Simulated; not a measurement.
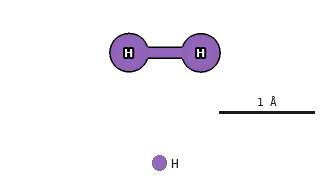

**Figure 1.** The input geometry (ball-and-stick view, seen on its broad side). Bond lengths as drawn: H–H 0.76 Å.

H$_{2}$: geometry relaxation

H$_{2}$, computed with RKS PBE0-D4/def2-TZVP.

Input file
```yaml
crystal:
  periodic: [false, false, false]
  atoms:
    - {symbol: H, position_ang: [-1.335723, -1.279102, 0.575397]}
    - {symbol: H, position_ang: [-0.578010, -1.332952, 0.580666]}
basis:
  gaussian: {orbitals: def2-TZVP}
hamiltonian: {xc: pbe0, dispersion: d4}
relax: {f_tol: 0.005, max_steps: 200}
```

Hardware: 4 threads of Arm Neoverse V2, 23 GiB of memory available, shared host.

Command:
```bash
dft run in.yaml --threads 4 --pin off --events-out ev --progress --plain --max-ram 9574MiB
```

The program's output
```
Functional definition: PBE0
  name "PBE0"
  cite "Adamo & Barone, J. Chem. Phys. 110, 6158 (1999) doi:10.1063/1.478522"
  cite "Perdew, Burke & Ernzerhof, Phys. Rev. Lett. 77, 3865 (1996) doi:10.1103/PhysRevLett.77.3865"
  parent pbe
  parameter a = 0.25
  parameter kappa = 0.804
  parameter beta = 0.06672455060314922
  exchange = (1 - a)*pbe_x(kappa = kappa, mu = beta*pi^2/3) + a*exact_x
  correlation = pbe_c(beta = beta)
88 factors; their error is unknown
mean field evaluation 1: about -31.7049 eV, gradient 4.9e0 eV
mean field evaluation 2: about -31.7855 eV, gradient 7.1e-1 eV
mean field evaluation 4: about -31.7854 eV, gradient 5.7e-2 eV
mean field evaluation 8: about -31.7854 eV, gradient 1.6e-5 eV
mean field -31.78543596 eV, -1.1680932266 hartree, gradient 1.6e-5 eV, S^2 0.000000; 0 other end points of the search recorded, 0 dependent functions left out
the calculation of the forces begins
reference -31.78545191 eV, -1.1680938128 hartree; 1, 1 occupied and 11, 11 virtual orbitals, 88 factors
relax step   1: F+E_penalty+E_count = -31.78704840 eV  Δ(F+E_penalty+E_count) = +0.000e0 eV  max|allowed force component| = 4.669e-1 eV/Å  Δτ_max = 0.0000 Å  (15 SCF iters, accepted)
these checks for a lower state are left out or cut short: starts, cluster_reference, orbital_swaps, neighbouring_geometries, increment
88 factors; their error is unknown
mean field evaluation 16: about -31.7887 eV, gradient 8.2e-6 eV
mean field -31.78865274 eV, -1.1682114411 hartree, gradient 8.2e-6 eV, S^2 0.000000; 0 other end points of the search recorded, 0 dependent functions left out
the calculation of the forces begins
reference -31.78866860 eV, -1.1682120240 hartree; 1, 1 occupied and 11, 11 virtual orbitals, 88 factors
relax step   2: F+E_penalty+E_count = -31.79025927 eV  Δ(F+E_penalty+E_count) = -3.211e-3 eV  max|allowed force component| = 1.508e-3 eV/Å  Δτ_max = 0.0068 Å  (18 SCF iters, accepted)
88 factors; their error is unknown
mean field -31.78865274 eV, -1.1682114411 hartree, gradient 8.2e-6 eV, S^2 0.000000; 1 other end points of the search recorded, 0 dependent functions left out
the calculation of the forces begins
reference -31.78866860 eV, -1.1682120240 hartree; 1, 1 occupied and 11, 11 virtual orbitals, 88 factors
Total energy: -31.79027513 eV, -1.1682710628 hartree
Atom 0 at    -1.328956    -1.279583     0.575444 Å, force    -0.001508     0.000107    -0.000010 eV/Å
Atom 1 at    -0.584777    -1.332471     0.580619 Å, force     0.001508    -0.000107     0.000010 eV/Å
Dipole moment:    -0.000000     0.000000     0.000000 e Å
```

Trajectory as extended XYZ (Å, eV, eV/Å), 2 frames, from step=1 to step=2
```
2
Properties=species:S:1:pos:R:3:forces:R:3 step=1 energy=-31.78705
H    -1.3357   -1.2791    0.5754    0.4669  -0.0332   0.0032
H    -0.5780   -1.3330    0.5807   -0.4669   0.0332  -0.0032
2
Properties=species:S:1:pos:R:3:forces:R:3 step=2 energy=-31.79026
H    -1.3290   -1.2796    0.5754   -0.0015   0.0001   0.0000
H    -0.5848   -1.3325    0.5806    0.0015  -0.0001   0.0000
```

Key numbers

```tsv
quantity	value
outcome	converged
total energy	−31.7903 eV
mean-field energy	−31.7887 eV
dispersion energy	−0.0016 eV
SCF solution under orbital rotations	stable
largest force (length of the vector) at the end	0.002 eV/Å
dipole moment	0.00 D
peak memory	0.44 GiB
```

Run time: the PBE0-D4/def2-TZVP relaxation behind this (2 atoms in its input) took 0.15 s of wall time on 4 threads of Arm Neoverse V2. The machine was shared, and the program was a development build.
